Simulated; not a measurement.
**The valence band of CeO2 as photoemission sees it**

What would valence photoemission of CeO2 look like, and what sets its shape?

What experiments report for this system:
- Band energy, valence band edge position from XPS valence band spectrum, before conversion to hydrogen electrode scale: 2.75 eV (XPS valence band spectrum; pure sol-gel CeO2 powder; XPS valence band edge of a sol-gel powder; depends on energy reference and Fermi level position; paper converts it to 2.61 eV versus SHE). “Investigation on the Structural and Photocatalytic Performance of Oxygen-Vacancy-Enriched SnO2-CeO2 Heterostructures”, 2023, pmc:10607804.
- Spin–orbit splitting, Ce3+ 4f 2F5/2 to 2F7/2 electronic transition: 2127 cm⁻¹ (infrared absorption; Ce3+ in reduced ceria, literature band position; literature value from the introduction; Ce3+ defects in reduced ceria, so the transition includes crystal-field effects, not pure spin-orbit splitting). Quoted in “MOF-Derived CeO2 and CeZrOx Solid Solutions: Exploring Ce Reduction through FTIR and NEXAFS Spectroscopy”, 2023, pmc:9865843.
- Band energy, valence band maximum relative to vacuum level: -8.74 eV (UPS, He I 21.2 eV; synthesised powder; UPS cutoff and edge extrapolation on powder; depends on surface condition and dipole). “Observation of Fast Low‐Temperature Oxygen Ion Conduction in CeO2/β"‐Al2O3 Heterostructure”, 2024, pmc:11425223.

Calculated with an electronic-structure code; DFT, PBE, plane-wave PAW, default files, scalar-relativistic, in the first sound run; inputs show where later runs differ.

In doubt: the elements are of a kind flagged for part-filled d or f shells, though by formal charges that shell is empty here, so the flag may not apply; the elements are of a kind flagged for part-filled d or f shells, though by formal charges that shell is empty here, so the flag may not apply.

### 1. The structure

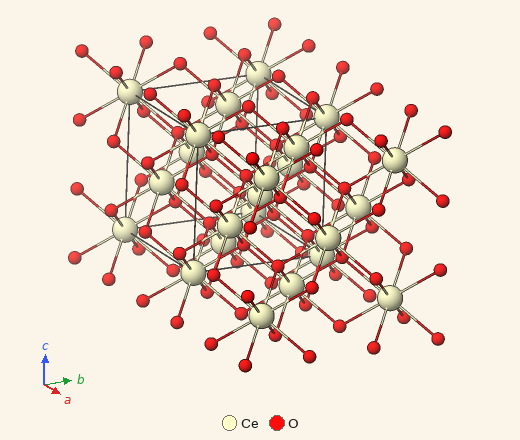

Start, viewed slightly off an axis; cerium light yellow, oxygen red. 2×1×1 cells are drawn. This picture shows the conventional cell, with its axes. Some periodic images of atoms are drawn too.

Coordinates:

```cif
data_structure
_symmetry_space_group_name_H-M 'P 1'
_symmetry_Int_Tables_number 1
_cell_length_a 3.8235
_cell_length_b 3.8235
_cell_length_c 3.8235
_cell_angle_alpha 60.000
_cell_angle_beta 60.000
_cell_angle_gamma 60.000
_cell_volume 39.53
loop_
_atom_site_label
_atom_site_type_symbol
_atom_site_fract_x
_atom_site_fract_y
_atom_site_fract_z
_atom_site_occupancy
Ce1 Ce 0.00000 0.00000 0.00000 1
O2 O 0.75000 0.75000 0.75000 1
O3 O 0.25000 0.25000 0.25000 1
```

### 2. The base run

The base run gives the projected DOS, from which the spectra are built. The DOS is taken on a denser mesh than the density.

File input.yaml:

```yaml
crystal:
  lattice:
    - [0.0, 2.70365, 2.70365]
    - [2.70365, 0.0, 2.70365]
    - [2.70365, 2.70365, 0.0]
  atoms:
    - { symbol: Ce, position: [0.0, 0.0, 0.0], spin: 1.0 }
    - { symbol: O, position: [0.75, 0.75, 0.75] }
    - { symbol: O, position: [0.25, 0.25, 0.25] }
magnetization:
  spin_polarized: true
kpoints:
  mp_grid: { grid: [8, 8, 8] }
  band_path:
    path:
      - [[0.0, 0.0, 0.0], [0.5, 0.0, 0.5], [0.625, 0.25, 0.625]]
      - [[0.375, 0.375, 0.75], [0.0, 0.0, 0.0], [0.5, 0.5, 0.5], [0.5, 0.25, 0.75], [0.5, 0.0, 0.5]]
    npoints: 15
scf:
  occupations: { method: fermi_dirac, width: 0.02 }
  n_extra_bands: 10
hamiltonian:
  xc: pbe
  pseudopotentials: { kind: paw }
output:
  forces: true
  stress: true
  dos:
    projected: true
    de: 0.05
    e_range: [-36, 12]
    nscf_kmesh: { grid: [14, 14, 14] }
  fatbands: true
```

Run with:

```
dft run input.yaml --threads 2 --pin off --max-ram 4096MiB --backend cpu --events-out ev --progress --plain --runs-dir out
```

Numbers of over 12 decimals in the logs are rounded to 6 here.

Output:

```text
Ce: projections on atomic orbitals take those of the free atom [Kr 4d10] 4f1 5s2 5p6 5d1 6s2, of charge +0.00 (hamiltonian.pseudopotentials.projection_atoms); the dataset's partial waves leave at most 1.4e-5 of an orbital's norm unspanned inside its sphere
scf.n_extra_bands = 10 over 12 filled bands (N_el = 24.0): the run solves 22 bands
Engine: dft, aarch64-unknown-linux-gnu
Pseudopotentials: kind: paw
Pseudopotential: Ce, paw, valence charge 12, recommended cutoff 420 eV (normal), Ce.paw
Pseudopotential: O, paw, valence charge 6, recommended cutoff 420 eV (normal), O.paw
Functional definition: PBE
  parameter kappa = 0.804
  parameter beta = 0.066725
  exchange = pbe_x(kappa = kappa, mu = beta*pi^2/3)
  correlation = pbe_c(beta = beta)
Crystal: 3 atoms, lattice volume = 39.526 Å³
Basis set: ecut = 420 eV, 749 PW (Γ), exchange–correlation on 54×54×54 points (8 copies of the dense FFT grid, shifted against one another)
Bands: 22, of which v1, the nominal top of the filled ones, is band 12 counted from 1 (11 counted from 0)
Symmetry: 48 space group operations
Space group: Fm-3m (ITA 225), of the structure as read, at distance tolerance 3.4e-5 Å
Magnetic group: BNS 225.116 (UNI 1618), of the structure as read, at distance tolerance 3.4e-5 Å
k-points: 29 of 512
Non-local potential: Ce, projectors of the file, l = 0: 3, l = 1: 2, l = 2: 2, l = 3: 3
Non-local potential: O, projectors of the file, l = 0: 2, l = 1: 2, l = 2: 1
PAW form: soft (Blöchl's): semilocal exchange-correlation on the pseudo side does not see the compensation charge
PAW one-centre angular grid: Ce, 590 points (default); XC on 64 Gauss nodes
PAW one-centre angular grid: O, 110 points (default); XC on 64 Gauss nodes
Initial density: superposition of atomic densities (chi_scale 0.1, normalization cell, long waves kept (reshape's long-wave potential 0.00 eV rms))
Starting moments: Σ|m| = 1 μB on 1 of 3 sites
Initial wavefunctions: pseudopotential atomic-orbital guess
Functional: x = pbe(κ = 0.804, μ = 0.219515), c = pbe(β = 0.066725)
SCF iter   1: F=—  HF=-7717.301747 eV  |F-HF|=—  |Δ(HF+E_count)|=         —  Δρ=1.02e-1 (↑1.02e-1 ↓8.83e-2)  dr2=5.37e0  dr2_m=5.54e-1  M=0.000 μB ∫|m|=0.047 μB  β_m=0.30  ethr=3.10e-3  ⟨swp⟩=6.0  Hψ=5683  notcnv=0
Mixer restart at iter 1: flushing history
preconditioner: auto → none  [insulator: Δε(μ)=2.931 eV  Ē_g=12.658 eV  σ=0.020 eV  W_gap=1.00  n_scr=14 (ndim 8)  ℏωp=27.7 eV  f_vac=0.002  D(μ)=0.00/eV (n_scr^D=0)  ε∞_Penn≈5.8]
SCF iter   2: F=—  HF=-7716.201045 eV  |F-HF|=—  |Δ(HF+E_count)|=    1.10e0  Δρ=6.08e-2 (↑5.92e-2 ↓6.08e-2)  dr2=1.22e0  dr2_m=2.72e-1  M=0.000 μB ∫|m|=0.045 μB  β_m=0.42  ethr=3.10e-3  ⟨swp⟩=3.6  Hψ=3402  notcnv=0  defer=160
SCF iter   3: F=—  HF=-7715.840294 eV  |F-HF|=—  |Δ(HF+E_count)|=   3.61e-1  Δρ=2.62e-2 (↑2.33e-2 ↓2.62e-2)  dr2=2.98e-1  dr2_m=5.24e-2  M=0.000 μB ∫|m|=0.027 μB  β_m=0.44  ethr=3.10e-3  ⟨swp⟩=3.0  Hψ=2692  notcnv=0  defer=160
SCF iter   4: F=—  HF=-7715.792430 eV  |F-HF|=—  |Δ(HF+E_count)|=   4.79e-2  Δρ=7.99e-3 (↑3.65e-3 ↓7.99e-3)  dr2=1.95e-2  dr2_m=3.79e-3  M=0.000 μB ∫|m|=0.015 μB  β_m=0.56  ethr=1.24e-3  ⟨swp⟩=3.4  Hψ=2573  notcnv=0  defer=165
SCF iter   5: F=—  HF=-7715.801022 eV  |F-HF|=—  |Δ(HF+E_count)|=   8.59e-3  Δρ=1.13e-3 (↑8.12e-4 ↓1.13e-3)  dr2=3.09e-4  dr2_m=1.12e-4  M=0.000 μB ∫|m|=0.007 μB  β_m=0.70  ethr=8.11e-5  ⟨swp⟩=3.0  Hψ=2846  notcnv=0  defer=167
SCF iter   6: F=—  HF=-7715.802165 eV  |F-HF|=—  |Δ(HF+E_count)|=   1.14e-3  Δρ=5.66e-4 (↑3.85e-4 ↓5.66e-4)  dr2=3.39e-4  dr2_m=5.86e-6  M=0.000 μB ∫|m|=0.003 μB  β_m=0.85  ethr=1.29e-6  ⟨swp⟩=2.0  Hψ=2462  notcnv=0  defer=167
SCF iter   7: F=—  HF=-7715.802543 eV  |F-HF|=—  |Δ(HF+E_count)|=   3.78e-4  Δρ=2.12e-4 (↑1.28e-4 ↓2.12e-4)  dr2=4.47e-5  dr2_m=8.70e-7  M=0.000 μB ∫|m|=0.001 μB  β_m=0.93  ethr=1.29e-6  ⟨swp⟩=2.1  Hψ=2389  notcnv=0  defer=167
SCF iter   8: F=—  HF=-7715.803681 eV  |F-HF|=—  |Δ(HF+E_count)|=   1.14e-3  Δρ=4.30e-5 (↑3.68e-5 ↓4.30e-5)  dr2=2.77e-6  dr2_m=1.78e-8  M=0.000 μB ∫|m|=0.000 μB  β_m=0.96  ethr=1.86e-7  ⟨swp⟩=2.0  Hψ=2386  notcnv=0  defer=167
SCF iter   9: F=—  HF=-7715.803685 eV  |F-HF|=—  |Δ(HF+E_count)|=   4.23e-6  Δρ=3.14e-6 (↑3.14e-6 ↓2.36e-6)  dr2=9.11e-10  dr2_m=2.33e-9  M=0.000 μB ∫|m|=0.000 μB  β_m=0.96  ethr=1.15e-8  ⟨swp⟩=2.0  Hψ=1972  notcnv=0  defer=167
SCF iter  10: F=—  HF=-7715.803685 eV  |F-HF|=—  |Δ(HF+E_count)|=  7.99e-10  Δρ=2.53e-6 (↑2.53e-6 ↓1.54e-6)  dr2=7.63e-9  dr2_m=1.28e-10  M=0.000 μB ∫|m|=0.000 μB  β_m=0.96  ethr=3.80e-12  ⟨swp⟩=2.9  Hψ=2244  notcnv=0  defer=167
SCF iter  11: F=-7715.803685 eV  HF=-7715.803685 eV  |F-HF|=7.82e-11  |Δ(HF+E_count)|=   7.60e-9  Δρ=3.70e-7 (↑3.70e-7 ↓2.85e-7)  dr2=9.30e-11  dr2_m=2.09e-12  M=0.000 μB ∫|m|=0.000 μB  ethr=3.80e-12  ⟨swp⟩=7.2  Hψ=6030  notcnv=0
SCF 1 converged in 11 iterations: F = -7715.803685 eV  dr2 = 9.30e-11
  greatest PAW one-centre occupation: 0.988 electrons in one spin orbital (limit 2), on the Ce atom at site 0 (counted from 0), in its partial waves of l = 0
WARN: the starting moments were not kept: the SCF closed with an absolute magnetisation of 1.7e-6 μB, where they sum to 1 μB in size (1 site). That is at most 0.1 of that sum. Measured as dr2_m measures the in/out step, that magnetisation stands 1.0e-12 eV from none, at or under the dr2_threshold of 1.0e-7 eV: it is no larger than a step whose dr2_m would equal this threshold. The system may hold no moment; this SCF  [...]
NSCF: frozen V_eff on 92 k-points
NSCF: frozen V_eff on 104 k-points
SCF converged after 11 iterations
Magnetization: 0.0000 μB (12.0000 up, 12.0000 down)
Absolute magnetization: 0.0000 μB (∫|ρ↑−ρ↓|, with the PAW one-centre terms)
Spin contamination: 0.0000 ħ² per cell (⟨S²⟩ above its minimum at these occupations)
Per-site moments (μB) at R_I (Å): [(-4.4344615429224774e-7, 0.965840), (4.324383751941231e-7, 0.965840), (4.324383751217573e-7, 0.965840)]
Free energy (F): -7715.803685 eV
Harris-Foulkes:  -7715.803685 eV  (|F-HF|=7.82e-11)
Internal energy: -7715.803685 eV  (E = F + TS)
E sigma→0 (E₀):  -7715.803685 eV
Fermi energy:    12.233350 eV
--- Per-component energies (eV) ---
  E_band       = 32.013963
  E_kinetic    = 740.508993
  E_local      = -918.587313  (includes V_loc(G=0)·N_el)
  E_nonlocal   = 31.555829
  E_hartree    = 327.460679
  E_xc         = -380.206776
  E_vxc        = -448.057901  (∫ρ·V_xc dr)
  E_paw        = -5785.924114  (= ΣΔE_a)
  E_vpaw       = -28.331899  (= ΣTr[D̂ρ^β])
  E_aug_tail   = 0.004861  (compensation charges beyond the density's cutoff)
  E_ewald      = -1730.615845
  E_smearing   = -0.000000  (= −TS)
  E_closure    = -0.000000  (closes the sum)
  Σ components = -7715.803685   (vs F -7715.803685, Δ=0.00e0)
--- Forces (eV/Å), atoms counted from 1 ---
  atom   1  Ce    -0.00000000    -0.00000000     0.00000000
  atom   2  O      0.00000000     0.00000000     0.00000000
  atom   3  O     -0.00000000     0.00000000     0.00000000
  max |Σ_I F_I| component: 1.85e-17 eV/Å
--- Stress (GPa, compression-positive) ---
        5.863778      -0.000000       0.000000
        0.000000       5.863778      -0.000000
        0.000000      -0.000000       5.863778
  P = ⅓ Tr σ = 5.8638 GPa (58.638 kbar)
--- Band table (eV; the first three rows and the last of 58) ---
  k-point 0 ↑: bands = [... 8 lower, 7.3436, 10.6193, 10.6193, 10.6193, 13.5628, 13.5628, 13.5628, 13.8154, ... 6 higher]
  k-point 1 ↑: bands = [... 8 lower, 7.7400, 10.4790, 10.5621, 10.5621, 13.5473, 13.5473, 13.5642, 13.8351, ... 6 higher]
  k-point 2 ↑: bands = [... 8 lower, 8.6747, 10.2298, 10.4571, 10.4571, 13.4957, 13.4957, 13.5676, 13.7406, ... 6 higher]
  k-point 28 ↓: bands = [... 8 lower, 10.1742, 10.1742, 10.4963, 10.5547, 13.3032, 13.4268, 13.4268, 13.6737, ... 6 higher]
```

Run time: 6.7 s. Hardware: 2 threads of Arm Neoverse V2, shared host; peak memory 0.37 GiB.

This step gave:

```yaml
free_energy: -7715.8037 eV
fermi_energy: 12.23 eV
symmetry_operations: 48
pressure: 5.864 GPa
gap_on_the_k_mesh: 1.992 eV
zero_of_energy: valence-band maximum
share_of_occupied_states_in_no_projected_shell: 0.0017 of the occupied states in the window
gap_on_the_path: 1.983 eV
least_direct_gap_on_the_path: 2.071 eV
valence_top_on_path: 0.0091 eV
```

Electronic bands along the path, in eV, zero at the valence-band maximum; # counts the bands kept:

```tsv
point	up #4	up #5	up #6	up #7	down #4	down #5	down #6	down #7
Γ	-3.90	-0.62	-0.62	-0.62	-3.90	-0.62	-0.62	-0.62
X	-1.19	-0.81	-0.81	-0.63	-1.19	-0.81	-0.81	-0.63
U	-1.44	-1.29	-0.77	-0.32	-1.44	-1.29	-0.77	-0.32
jump to K	-1.44	-1.29	-0.77	-0.32	-1.44	-1.29	-0.77	-0.32
Γ	-3.90	-0.62	-0.62	-0.62	-3.90	-0.62	-0.62	-0.62
L	-1.27	-1.22	-0.80	-0.80	-1.27	-1.22	-0.80	-0.80
W	-1.07	-1.07	-0.74	-0.69	-1.07	-1.07	-0.74	-0.69
X	-1.19	-0.81	-0.81	-0.63	-1.19	-0.81	-0.81	-0.63
```

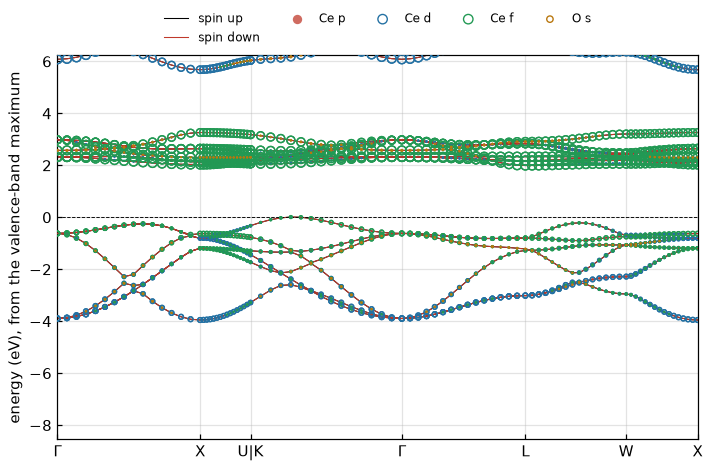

Electronic bands along the path; the two colours are the two spins; dots are coloured as in the legend, and their area grows with the weight.

The DOS has structure finer than the step of the table below, so its rows give means over 2.5 eV, whole bins alone (the curve runs from -33.9 to 6.61 eV). Peaks (eV: height): total -32.19: 12.7, -0.29: 5.92, 2.31: 26.5, 2.61: 16.3; O 2p -2.89: 3.27, -2.09: 3.48, -0.79: 4.36, -0.29: 4.96; Ce 5d -2.89: 1.09, 6.31: 3.54, 6.51: 3.15; Ce 5p -18.29: 1.63, -14.89: 4.39, -12.49: 1.45; Ce 4f 2.31: 25.8, 2.61: 14.4.

DOS against E, zero at the valence-band maximum; means over each step; 7 of 9 lines; values in states/eV/cell:

```tsv
E (eV)	total	O 2p	Ce 5d	Ce 5p	Ce 4f	O 2s	Ce 6p
-32.5	0.800	0.0216	0.0181	1.1e-4	1.6e-4	0.00477	0
-30.0	0	0	0	0	0	0	0
-27.5	0	0	0	0	0	0	0
-25.0	0	0	0	0	0	0	0
-22.5	0	0	0	0	0	0	0
-20.0	0.0103	2.8e-5	1.8e-4	0.00436	5.2e-5	0.00555	0
-17.5	1.45	0.0246	0.128	0.483	0.00463	0.742	0
-15.0	1.53	0.0723	0.0365	1.19	0.00383	0.225	0
-12.5	1.01	0.0263	0.0284	0.583	0.00420	0.352	0
-10.0	0	0	0	0	0	0	0
-7.5	0	0	0	0	0	0	0
-5.0	0.0281	0.0186	0.00831	0	1.0e-4	3.0e-5	9.2e-5
-2.5	2.74	2.00	0.471	0	0.121	0.0172	0.0667
0.0	2.03	1.62	0.0698	0	0.266	0.00344	0.0522
2.5	5.60	0.337	0.0389	0	5.18	0.0189	0.00752
5.0	0.263	0.0600	0.190	0	0.00383	0.00201	3.4e-4
```

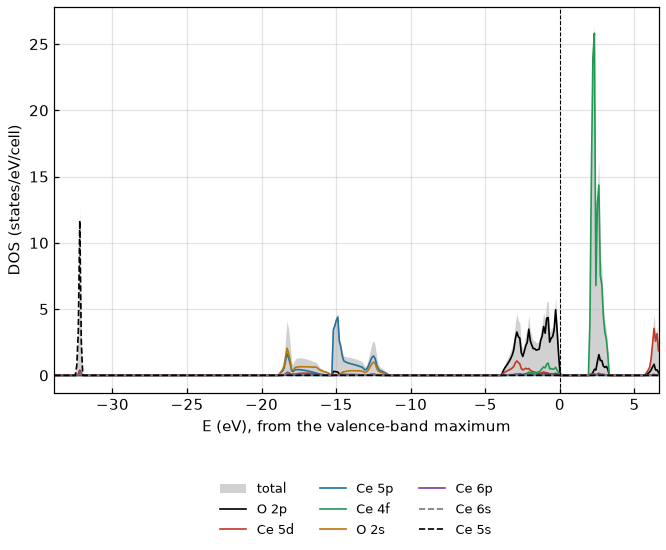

DOS against E.

Sums over each group's atoms; a table of it gives point samples, which can step over narrow peaks. DOS of the group against E, zero at the valence-band maximum; 7 of 8 lines; values in states/eV:

```tsv
E (eV)	O2: O 2p	Ce1: Ce 5d	Ce1: Ce 4f	Ce1: Ce 5p	O2: O 2s	Ce1: Ce 6p	Ce1: Ce 6s
-20	0	0	0	0	0	0	0
-15	0.260	0.0263	0.00202	3.86	0.0190	0	8.0e-5
-10	0	0	0	0	0	0	0
-5	0	0	0	0	0	0	0
0	0.713	0.00896	0.0884	0	3.7e-4	0.0245	0.00131
5	0	0	0	0	0	0	0
```

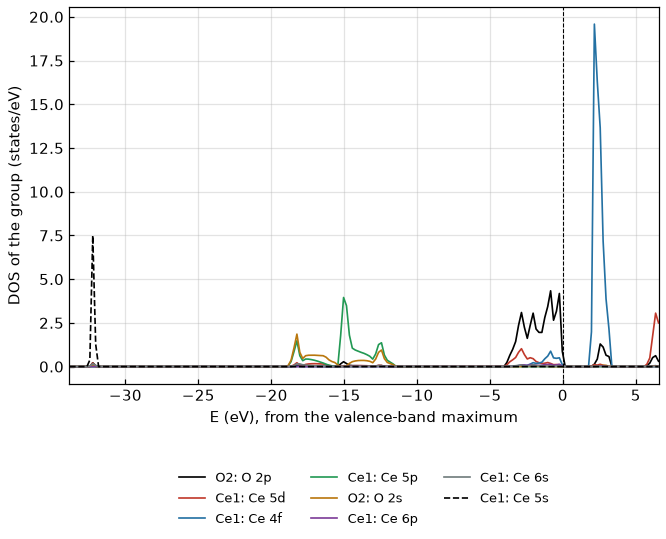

DOS of the group against E.

Simulated valence spectra by photon energy, shown to 13 eV, since a deeper line would dwarf them at some energies; the 100 % can be that line's tail at the edge; this run's widths, added to any smearing of the DOS itself: Gaussian 0.1 eV, Lorentzian 0.05 eV. Table of intensity by binding energy, zero at the valence-band maximum; values in % of the maximum within 13 eV:

```tsv
binding energy (eV)	21.2 eV	40.8 eV	250 eV	1486.7 eV	5950 eV
0	16.4	16.3	12.7	4.57	0.612
2	75.2	65.5	40.9	22.3	6.30
4	1.94	1.42	0.664	0.658	0.264
6	0.136	0.120	0.0817	0.0892	0.0611
8	0.0560	0.0626	0.0532	0.0999	0.0913
10	0.0309	0.0653	0.0753	0.218	0.220
12	-	4.74	7.89	26.1	26.4
```

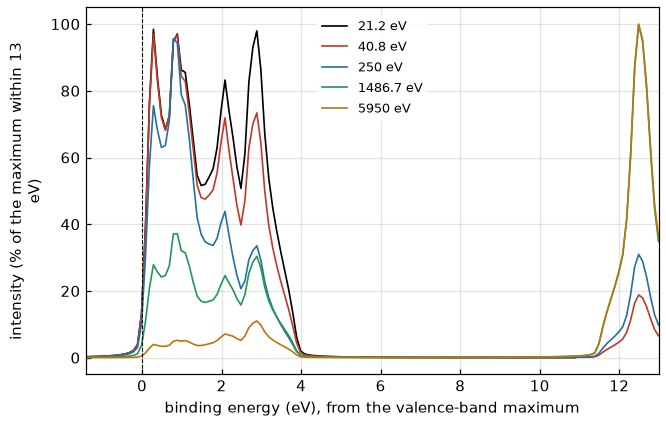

Intensity against binding energy.

Maxima picked by a test of local sharpness, so broad peaks and shoulders can be missing; peaks within 0.45 eV of a curve's cut are left out. Valence peaks, by row, the first 40 of 43 rows:

```tsv
photon energy (eV)	binding energy (eV)	height (% of the maximum within 13 eV)	main shell	its share (%)
21.2	2.862	98.54	O 2p	69.62
21.2	2.062	83.7	O 2p	82.76
21.2	1.062	86.68	O 2p	90.58
21.2	0.8623	100	O 2p	93.03
21.2	0.2623	99.16	O 2p	95.49
40.8	18.26	25.01	Ce 5p	47.58
40.8	17.41	9.071	O 2s	41.19
40.8	14.96	40.01	Ce 5p	85.37
40.8	12.46	18.83	Ce 5p	61.5
40.8	2.862	73.9	O 2p	89.05
40.8	2.062	72.59	O 2p	91.54
40.8	1.062	84.04	O 2p	89.62
40.8	0.8623	100	O 2p	89.24
40.8	0.2623	97.71	O 2p	92.97
250	32.16	76.94	Ce 5s	94.84
250	18.26	49.49	O 2s	76
250	17.36	18	O 2s	78.42
250	14.96	30.29	Ce 5p	90.06
250	12.46	31.12	O 2s	64.26
250	2.862	33.79	O 2p	70.78
250	2.062	44.53	O 2p	54.23
250	0.8123	100	Ce 4f	66.96
250	0.3123	75.74	Ce 4f	56.44
1487	32.16	421.1	Ce 5s	98.27
1487	18.26	130.3	Ce 5p	55.09
1487	17.41	45.65	Ce 5p	48.46
1487	14.96	208.2	Ce 5p	98.96
1487	12.46	100	Ce 5p	69.86
1487	2.862	30.52	Ce 5d	69.52
1487	2.062	24.67	Ce 5d	40.37
1487	1.062	31.86	Ce 4f	61.3
1487	0.8123	38.81	Ce 4f	69.66
1487	0.3123	28.09	Ce 4f	61.45
5950	32.16	709.2	Ce 5s	99.38
5950	18.26	115.6	Ce 5p	77.19
5950	17.61	38.48	Ce 5p	73.22
5950	14.96	257	Ce 5p	99.7
5950	12.46	100	Ce 5p	86.86
5950	2.862	11.06	Ce 5d	80.71
5950	2.112	7.152	Ce 5d	60.76
```

Shapes are the site's partial DOS without matrix elements, which overweights lines from ligand s bands. Intensity, O K against emission energy less the core level's binding energy, zero at the valence-band maximum; read off at these points:

```tsv
emission energy less the core level's binding energy (eV)	intensity, O K (% of the unpolarised maximum)
-32.0	1.55
-30.0	0.0205
-28.0	0.0148
-26.0	0.0159
-24.0	0.0190
-22.0	0.0248
-20.0	0.0420
-18.0	1.01
-16.0	0.552
-14.0	1.78
-12.0	0.624
-10.0	0.126
-8.0	0.205
-6.0	0.483
-4.0	10.2
-2.0	74.8
-0.8	99.9
0.0	47.7
```

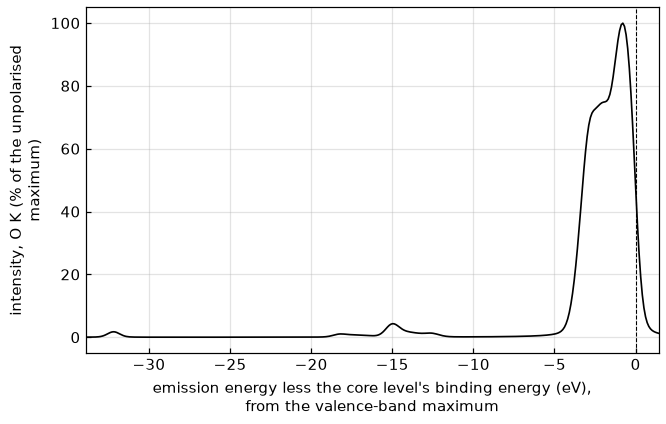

Intensity, O K against emission energy less the core level's binding energy.

(Part 1 of 4 ends here.)

[Logs are printed without paths, hosts, clocks, repeated set-up lines and the standing remarks that a program may print on its own settings, such as how far it seeks lower states.]

[Hosts, paths, dates, database ids (printed as entryN), source tags and the programs' standing remarks are cut or masked in the printed files.]

[Maps of the electrostatic potential energy from the program leave out the sawtooth potential of an applied field or a dipole correction, so their vacuum need not be flat; work functions include it.]

[Peak lists hold at most the 14 tallest peaks of each spectrum; further lines can be left out.]
